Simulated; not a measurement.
**Bands by layer and vacuum level of the (001) face of SnSb (slab Sn6Sb5)**

Aim: the bands that angle-resolved photoemission would see on the (001) face of SnSb (slab Sn6Sb5), and the vacuum level.

Main program and level: unnamed code; DFT, PBEsol, plane-wave PAW, default files, scalar-relativistic, in the first sound run; inputs show where later runs differ.

The database entry behind the starting cell is an old determination (1935), so it need not match the best structure at ambient conditions.

## Step 1: The starting structure

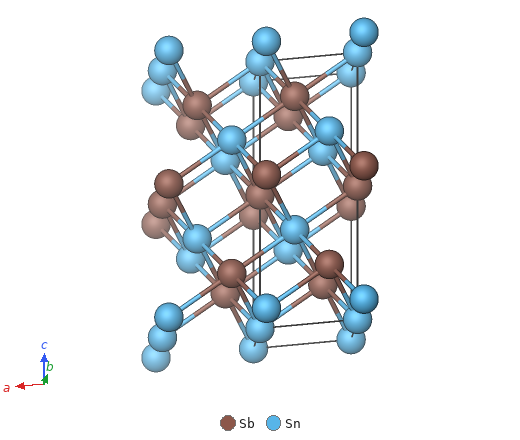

The cell as given, from a free direction (antimony brown, tin blue). 2×2×1 cells are drawn. This picture shows the conventional cell, with its axes. Bonds to atoms that aren't drawn are left out. Some periodic images of atoms are drawn too.

## Step 2: The crystal that the slab is cut from

The crystal itself, as given and without relaxation, is the reference for what the surface changes.

The input, input.yaml:

```yaml
crystal:
  lattice:
    - [2.1534146819, 1.2432745463, 3.5737473948]
    - [-2.1534146819, 1.2432745463, 3.5737473948]
    - [0.0, -2.4865490925, 3.5737473948]
  atoms:
    - { symbol: Sb, position: [0.5, 0.5, 0.5] }
    - { symbol: Sn, position: [0.0, 0.0, 0.0] }
kpoints:
  mp_grid: { grid: [6, 6, 6] }
scf:
  occupations: { method: fermi_dirac, width: 0.05 }
  n_extra_bands: 4
hamiltonian:
  xc: pbesol
  pseudopotentials: { kind: paw }
output:
  forces: true
  stress: true
```

Run with:

```
dft run input.yaml --threads 4 --pin off --max-ram 14336MiB --backend cpu --events-out ev --progress --plain --runs-dir out
```

Numbers of over 12 decimals in the logs are rounded to 6 here.

Log:

```text
scf.n_extra_bands = 4 over 15 filled bands (N_el = 29.0): the run solves 19 bands
Engine: dft, aarch64-unknown-linux-gnu
Pseudopotentials: kind: paw
Pseudopotential: Sb, paw, valence charge 15, recommended cutoff 420 eV (normal), Sb.paw
Pseudopotential: Sn, paw, valence charge 14, recommended cutoff 420 eV (normal), Sn.paw
Functional definition: PBEsol
  exchange = pbesol_x
  correlation = pbesol_c
Crystal: 2 atoms, lattice volume = 57.408 Å³
Basis set: ecut = 420 eV, 1115 PW (Γ), exchange–correlation on 60×60×60 points (8 copies of the dense FFT grid, shifted against one another)
Bands: 19, of which v1, the nominal top of the filled ones, is band 15 counted from 1 (14 counted from 0)
Symmetry: 12 space group operations
Space group: R-3m (ITA 166), of the structure as read, at distance tolerance 3.9e-5 Å
k-points: 32 of 216
Non-local potential: Sb, projectors of the file, l = 0: 2, l = 1: 2, l = 2: 2, l = 3: 2
Non-local potential: Sn, projectors of the file, l = 0: 2, l = 1: 2, l = 2: 2, l = 3: 2
PAW form: soft (Blöchl's): semilocal exchange-correlation on the pseudo side does not see the compensation charge
PAW frozen core: Sb, regenerated for the run's functional, and the local potential with it (the file was generated under x = pbe(κ = 0.804, μ = 0.219515), c = pbe(β = 0.066725))
PAW frozen core: Sn, regenerated for the run's functional, and the local potential with it (the file was generated under x = pbe(κ = 0.804, μ = 0.219515), c = pbe(β = 0.066725))
PAW one-centre angular grid: Sb, 590 points (default); XC on 64 Gauss nodes
PAW one-centre angular grid: Sn, 590 points (default); XC on 64 Gauss nodes
Initial density: superposition of atomic densities (neutral atoms: chi_scale 0, normalization atom), corrected by the library's trained network
Initial wavefunctions: pseudopotential atomic-orbital guess
Functional: x = pbesol(κ = 0.804, μ = 0.123457), c = pbesol(β = 0.046)
SCF iter   1: F=—  HF=-12357.914776 eV  |F-HF|=—  |Δ(HF+E_count)|=         —  Δρ=2.68e-3  dr2=4.32e-3  ethr=1.77e-3  ⟨swp⟩=6.5  Hψ=3212  notcnv=0
preconditioner: auto → Kerker (q_TF=auto, 2.435 Å⁻¹)  [metal: Δε(μ)=0.063 eV  Ē_g=17.536 eV  σ=0.050 eV  W_gap=0.29  n_scr=14 (ndim 8)  ℏωp=21.4 eV  f_vac=0.000  D(μ)=1.16/eV (n_scr^D=8)]
SCF iter   2: F=—  HF=-12357.911677 eV  |F-HF|=—  |Δ(HF+E_count)|=   3.10e-3  Δρ=1.62e-3  dr2=1.88e-3  ethr=1.49e-5  ⟨swp⟩=2.4  Hψ=1169  notcnv=0
SCF iter   3: F=—  HF=-12357.911100 eV  |F-HF|=—  |Δ(HF+E_count)|=   5.78e-4  Δρ=5.42e-4  dr2=1.01e-4  ethr=6.47e-6  ⟨swp⟩=2.0  Hψ=1069  notcnv=0
SCF iter   4: F=—  HF=-12357.911039 eV  |F-HF|=—  |Δ(HF+E_count)|=   6.07e-5  Δρ=1.96e-4  dr2=4.12e-5  ethr=3.49e-7  ⟨swp⟩=2.0  Hψ=1069  notcnv=0
SCF iter   5: F=—  HF=-12357.911032 eV  |F-HF|=—  |Δ(HF+E_count)|=   6.68e-6  Δρ=1.09e-4  dr2=1.07e-5  ethr=1.42e-7  ⟨swp⟩=1.0  Hψ=606  notcnv=0
SCF iter   6: F=—  HF=-12357.911030 eV  |F-HF|=—  |Δ(HF+E_count)|=   1.89e-6  Δρ=2.59e-5  dr2=5.81e-7  ethr=3.68e-8  ⟨swp⟩=2.5  Hψ=908  notcnv=0
SCF iter   7: F=-12357.911030 eV  HF=-12357.911030 eV  |F-HF|=3.71e-9  |Δ(HF+E_count)|=   4.04e-8  Δρ=4.03e-6  dr2=1.33e-8  ethr=3.45e-10  ⟨swp⟩=5.0  Hψ=2240  notcnv=0
SCF 1 converged in 7 iterations: F = -12357.911030 eV  dr2 = 1.33e-8
  greatest PAW one-centre occupation: 0.996 electrons in one spin orbital (limit 2), on the Sb atom at site 0 (counted from 0), in its partial waves of l = 2
SCF converged after 7 iterations
Free energy (F): -12357.911030 eV
Harris-Foulkes:  -12357.911030 eV  (|F-HF|=3.71e-9)
Internal energy: -12357.902027 eV  (E = F + TS)
E sigma→0 (E₀):  -12357.906529 eV
Entropy (-TS):   -0.009003 eV (-4.502 meV/atom)
Fermi energy:    9.814038 eV
--- Per-component energies (eV) ---
  E_band       = -255.174325
  E_kinetic    = 394.360517
  E_local      = -2454.104452  (includes V_loc(G=0)·N_el)
  E_nonlocal   = 333.854063
  E_hartree    = 1256.735524
  E_xc         = -516.810001
  E_vxc        = -193.644152  (∫ρ·V_xc dr)
  E_paw        = -8564.927413  (= ΣΔE_a)
  E_vpaw       = -849.117930  (= ΣTr[D̂ρ^β])
  E_aug_tail   = -0.000002  (compensation charges beyond the density's cutoff)
  E_ewald      = -2807.626961
  E_core_change = 0.616697  (= ΣΔE_core)
  E_smearing   = -0.009003  (= −TS)
  E_closure    = -0.000000  (closes the sum)
  Σ components = -12357.911030   (vs F -12357.911030, Δ=0.00e0)
--- Forces (eV/Å), atoms counted from 1 ---
  atom   1  Sb    -0.00000000     0.00000000     0.00000000
  atom   2  Sn     0.00000000     0.00000000    -0.00000000
  max |Σ_I F_I| component: 3.34e-29 eV/Å
--- Stress (GPa, compression-positive) ---
       -0.956056      -0.000000      -0.000000
       -0.000000      -0.956056      -0.000000
       -0.000000      -0.000000      -1.522991
  P = ⅓ Tr σ = -1.1450 GPa (-11.450 kbar)
```

Wall time 0.59 s (4 threads of Arm Neoverse V2, shared host); peak memory 0.36 GiB; 1.8 s of CPU time.

Numbers from this step:

```yaml
free_energy: -12357.9110 eV
energy_at_zero_smearing: -12357.9065 eV
smearing_term_ts: 0.009003 eV
fermi_energy: 9.814 eV
symmetry_operations: 12
pressure: -1.145 GPa
```

The run ends at a pressure of -1.15 GPa.

## Step 3: Relaxing the atoms

System of this step: Sn6Sb5. The cell holds 11 atoms: 6 Sn and 5 Sb. Cell: a = 4.307 Å, b = 4.307 Å, c = 31.869 Å, α = 90.0°, β = 90.0°, γ = 120.0°. It derives from SnSb. How the cell was made: not stoichiometric; both faces alike. Regions: L1, 1 atom (1 Sn); L2, 1 atom (1 Sb); L3, 1 atom (1 Sn); mid, 1 atom (1 Sb); rest, 7 atoms (3 Sb and 4 Sn). Vacuum lies along c.

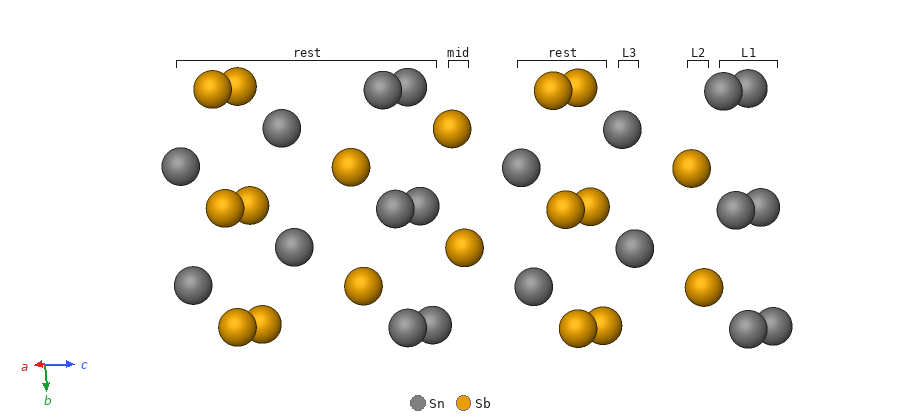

The cell of this step (tin grey, antimony orange). 1×2×1 cells are drawn. Some periodic images of atoms are drawn too.

Levels and vacuum steps follow bond lengths, so the atoms are relaxed first. 5 atoms are held to stand for the bulk.

The input, input.yaml:

```yaml
crystal:
  lattice:
    - [4.3068293638, 0.0, 0.0]
    - [-2.1534146819, 3.7298236388, 0.0]
    - [0.0, 0.0, 31.868736974]
  atoms:
    - { symbol: Sn, position: [0.0, 0.0, 0.780348998] }
    - { symbol: Sb, position: [0.333333333, 0.666666667, 0.724279199] }
    - { symbol: Sn, position: [0.666666667, 0.333333333, 0.668209399] }
    - { symbol: Sb, position: [0.0, 0.0, 0.612139599] }
    - { symbol: Sn, position: [0.333333333, 0.666666667, 0.5560698] }
    - { symbol: Sb, position: [0.666666667, 0.333333333, 0.5] }
    - { symbol: Sn, position: [0.0, 0.0, 0.4439302] }
    - { symbol: Sb, position: [0.333333333, 0.666666667, 0.387860401] }
    - { symbol: Sn, position: [0.666666667, 0.333333333, 0.331790601] }
    - { symbol: Sb, position: [0.0, 0.0, 0.275720801] }
    - { symbol: Sn, position: [0.333333333, 0.666666667, 0.219651002] }
kpoints:
  mp_grid: { grid: [12, 12, 1] }
scf:
  occupations: { method: fermi_dirac, width: 0.05 }
  n_extra_bands: 10
hamiltonian:
  xc: pbesol
  pseudopotentials: { kind: paw }
output:
  forces: true
  write_potential: true
  volumetric_format: []
relax:
  f_tol: 0.03
  max_steps: 45
  constraints: [{ sites: [3, 4, 5, 6, 7] }]
```

Log:

```text
[...]
Crystal: 11 atoms, lattice volume = 511.930 Å³
Basis set: ecut = 420 eV, 9977 PW (Γ), exchange–correlation on 60×60×432 points (8 copies of the dense FFT grid, shifted against one another)
Bands: 90, of which v1, the nominal top of the filled ones, is band 80 counted from 1 (79 counted from 0)
Symmetry: 12 space group operations
[...]
k-points: 19 of 144
[...]
SCF iter   1: F=—  HF=-67738.204035 eV  |F-HF|=—  |Δ(HF+E_count)|=         —  Δρ=2.02e-3  dr2=2.86e-1  ethr=1.77e-3  ⟨swp⟩=9.4  Hψ=7522  notcnv=0  defer=9
[...]
SCF iter   6: F=-67738.177886 eV  HF=-67738.177888 eV  |F-HF|=1.31e-6  |Δ(HF+E_count)|=   1.57e-6  Δρ=9.12e-6  dr2=1.59e-6  ethr=9.25e-9  ⟨swp⟩=10.1  Hψ=14770  notcnv=0
SCF 1 converged in 6 iterations: F = -67738.177886 eV  dr2 = 1.59e-6
[...]
relax step   1: F+E_penalty+E_count = -67738.17788629 eV  Δ(F+E_penalty+E_count) = +0.000e0 eV  max|allowed force component| = 7.688e-1 eV/Å  Δτ_max = 0.0000 Å  (6 SCF iters, dr2 threshold 2.25e-5 eV, accepted)
[...]
iter 1 solved again at ethr=2.12e-4 eV; its pass at ethr=3.10e-3 eV (dr2=3.37e-1 eV) is discarded
[...]
SCF iter   5: F=-67738.344610 eV  HF=-67738.344616 eV  |F-HF|=5.74e-6  |Δ(HF+E_count)|=   1.90e-5  Δρ=2.29e-5  dr2=7.77e-6  ethr=2.32e-8  ⟨swp⟩=11.3  Hψ=16690  notcnv=0
SCF 2 converged in 5 iterations: F = -67738.344610 eV  dr2 = 7.77e-6
relax step   2: F+E_penalty+E_count = -67738.34461005 eV  Δ(F+E_penalty+E_count) = -1.667e-1 eV  max|allowed force component| = 1.292e-1 eV/Å  Δτ_max = 0.1264 Å  (5 SCF iters, dr2 threshold 3.69e-5 eV, accepted)
SCF iter   1: F=—  HF=-67738.351422 eV  |F-HF|=—  |Δ(HF+E_count)|=         —  Δρ=1.42e-3  dr2=3.53e-2  ethr=1.04e-3  ⟨swp⟩=4.1  Hψ=3317  notcnv=0  defer=47
[...]
SCF iter   6: F=-67738.348172 eV  HF=-67738.348172 eV  |F-HF|=1.93e-7  |Δ(HF+E_count)|=   1.16e-6  Δρ=4.91e-6  dr2=3.85e-7  ethr=6.56e-10  ⟨swp⟩=10.2  Hψ=14021  notcnv=0
SCF 3 converged in 6 iterations: F = -67738.348172 eV  dr2 = 3.85e-7
relax step   3: F+E_penalty+E_count = -67738.34817211 eV  Δ(F+E_penalty+E_count) = -3.562e-3 eV  max|allowed force component| = 3.222e-2 eV/Å  Δτ_max = 0.0876 Å  (6 SCF iters, dr2 threshold 1.04e-6 eV, accepted)
SCF iter   1: F=—  HF=-67738.350578 eV  |F-HF|=—  |Δ(HF+E_count)|=         —  Δρ=5.55e-4  dr2=5.05e-3  ethr=3.59e-5  ⟨swp⟩=4.0  Hψ=3193  notcnv=0  defer=48
[...]
SCF iter   6: F=-67738.350102 eV  HF=-67738.350102 eV  |F-HF|=8.12e-9  |Δ(HF+E_count)|=   2.01e-9  Δρ=1.27e-6  dr2=9.85e-9  ethr=6.29e-11  ⟨swp⟩=10.6  Hψ=12440  notcnv=0
SCF 4 converged in 6 iterations: F = -67738.350102 eV  dr2 = 9.85e-9
relax step   4: F+E_penalty+E_count = -67738.35010244 eV  Δ(F+E_penalty+E_count) = -1.930e-3 eV  max|allowed force component| = 3.428e-3 eV/Å  Δτ_max = 0.0309 Å  (6 SCF iters, accepted)
NSCF: frozen V_eff on 19 k-points
the band table was solved once a step of the walk had ended and its energy, with any forces and stress, was formed, with the checks that follow a solve (7996 applications of the Hamiltonian). They found nothing against the state; the energy, forces and stress were not computed again (output.eigenvalues in the input reference)
WARN: The output density's exchange-correlation potential varies sharply where the density is thin. Do not read a vacuum level from v_tot or v_xc, or from such a field of the output density. On a cell that repeats whose density bears no net charge and no dipole along the vacuum's axis use v_es (v_loc + v_h of the components); under efield.dipole_correction with no amplitude use v_es + v_field, which holds any externa [...]
SCF converged after 6 iterations
Free energy (F): -67738.350102 eV
[...]
Internal energy: -67738.296076 eV  (E = F + TS)
E sigma→0 (E₀):  -67738.323089 eV
Entropy (-TS):   -0.054026 eV (-4.911 meV/atom)
Fermi energy:    4.396484 eV
[...]
--- Forces (eV/Å), atoms counted from 1 ---
  atom   1  Sn    -0.00000000    -0.00000000    -0.00199054
  atom   2  Sb     0.00000000    -0.00000000    -0.00342835
  atom   3  Sn     0.00000000     0.00000000    -0.00197116
  atom   4  Sb     0.00000000    -0.00000000     0.02866248
  atom   5  Sn     0.00000000     0.00000000    -0.11419151
  atom   6  Sb     0.00000000     0.00000000     0.00000000
  atom   7  Sn     0.00000000    -0.00000000     0.11419151
  atom   8  Sb     0.00000000     0.00000000    -0.02866248
  atom   9  Sn     0.00000000    -0.00000000     0.00197116
  atom  10  Sb    -0.00000000     0.00000000     0.00342835
  atom  11  Sn    -0.00000000     0.00000000     0.00199054
  max |Σ_I F_I| component: 2.60e-17 eV/Å
--- Band table (eV; the first three rows and the last of 19) ---
  k-point 0: bands = [... 76 lower, 4.2223, 4.4446, 4.9805, 5.3782, 5.5187, 5.5396, 5.5396, 5.6048, ... 6 higher]
  k-point 1: bands = [... 76 lower, 4.3102, 4.6370, 4.8850, 5.1385, 5.4851, 5.6884, 5.8837, 6.0977, ... 6 higher]
  k-point 2: bands = [... 76 lower, 4.0066, 4.2527, 4.2607, 4.8174, 5.3503, 5.8531, 5.8819, 6.3852, ... 6 higher]
  k-point 18: bands = [... 76 lower, 3.0317, 3.0317, 3.6380, 4.1560, 4.1560, 5.4301, 5.9625, 5.9625, ... 6 higher]
--- Relaxed structure (4 steps of the walk, 4 accepted, 0 SCFs on fresh bases) ---
  F+E_penalty+E_count = -67738.35010244 eV   max|allowed force component| = 3.428e-3 eV/Å
  atoms:
    - { symbol: Sn, position: [-1.2616170729089409e-17, -2.6761574283617543e-18, 0.777426] }
    - { symbol: Sb, position: [0.333333, 0.666667, 0.727912] }
    - { symbol: Sn, position: [0.666667, 0.333333, 0.665658] }
    - { symbol: Sb, position: [-1.2616170729089404e-17, -2.6761574283617443e-18, 0.612140] }
    - { symbol: Sn, position: [0.333333, 0.666667, 0.556070] }
    - { symbol: Sb, position: [0.666667, 0.333333, 0.500000] }
[...]
- { symbol: Sb, position: [0.333333, 0.666667, 0.387860] }
    - { symbol: Sn, position: [0.666667, 0.333333, 0.334342] }
    - { symbol: Sb, position: [-1.26161707290894e-17, -2.676157428361734e-18, 0.272088] }
    - { symbol: Sn, position: [0.333333, 0.666667, 0.222574] }
```

The job ended after 43 s (4 threads; peak memory 1.7 GiB; 2.8 min of CPU time).

Step by step:

```tsv
step	energy less that of the first step (eV)	largest force component (eV/Å)
1	0.0000	0.7688
2	-0.1667	0.1292
3	-0.1703	0.0322
4	-0.1722	0.0034
```

Forces are held to the 12 operations that the run works with; a distortion that breaks them can't arise in this run.

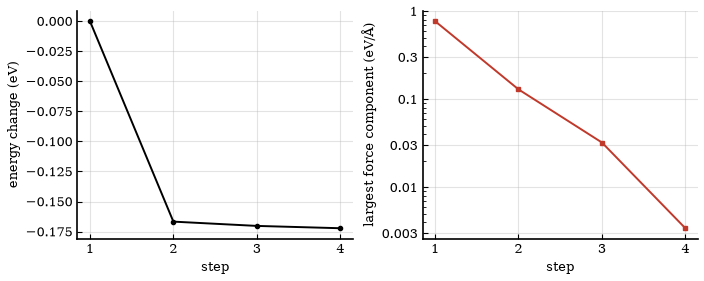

Energy and largest force along the relaxation.

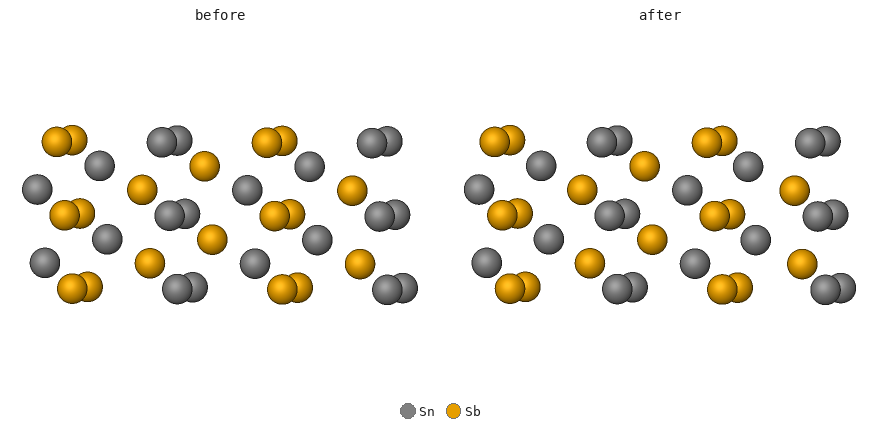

The structure before and after the relaxation, drawn at the same scale.

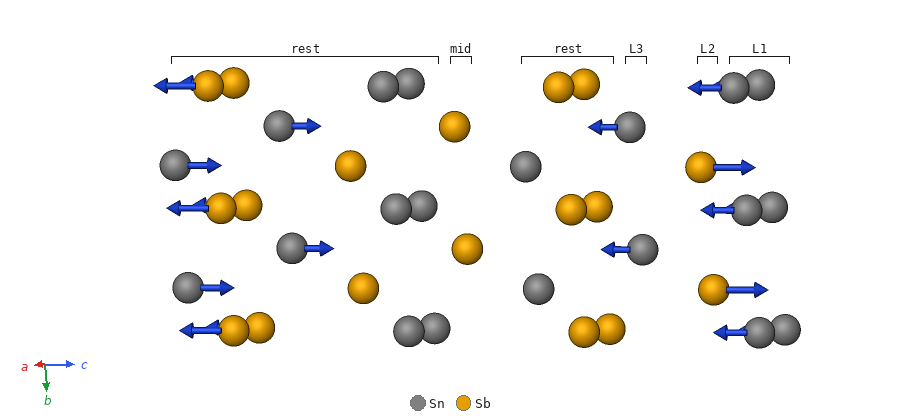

Displacements in the relaxation, exaggerated; the longest in the cell stands for 0.12 Å. 1×2×1 cells are drawn. Some periodic images of atoms are drawn too.

The atoms that moved most (Å):

```tsv
atom	dx	dy	dz	length
Sb10	0.000	0.000	-0.116	0.116
Sb2	0.000	0.000	0.116	0.116
Sn1	0.000	0.000	-0.093	0.093
Sn11	0.000	0.000	0.093	0.093
Sn3	0.000	0.000	-0.081	0.081
Sn9	0.000	0.000	0.081	0.081
```

Numbers from this step:

```
free energy               : -67738.3501 eV
energy at zero smearing   : -67738.3231 eV
smearing term TS          : 0.05403 eV
Fermi energy              : 4.396 eV
work function, upper face : 4.459 eV
work function, lower face : 4.459 eV
```

The relaxation ends 16 meV an atom lower, with a largest force component of 0.0034 eV/Å on the free atoms.

(Part 1 of 3 ends here.)

[Logs are printed without paths, hosts, clocks, repeated set-up lines and the standing remarks that a program may print on its own settings, such as how far it seeks lower states.]

[Hosts, paths, dates, database ids (printed as entryN), source tags and the programs' standing remarks are cut or masked in the printed files.]

[Maps of the electrostatic potential energy from the program leave out the sawtooth potential of an applied field or a dipole correction, so their vacuum need not be flat; work functions include it.]
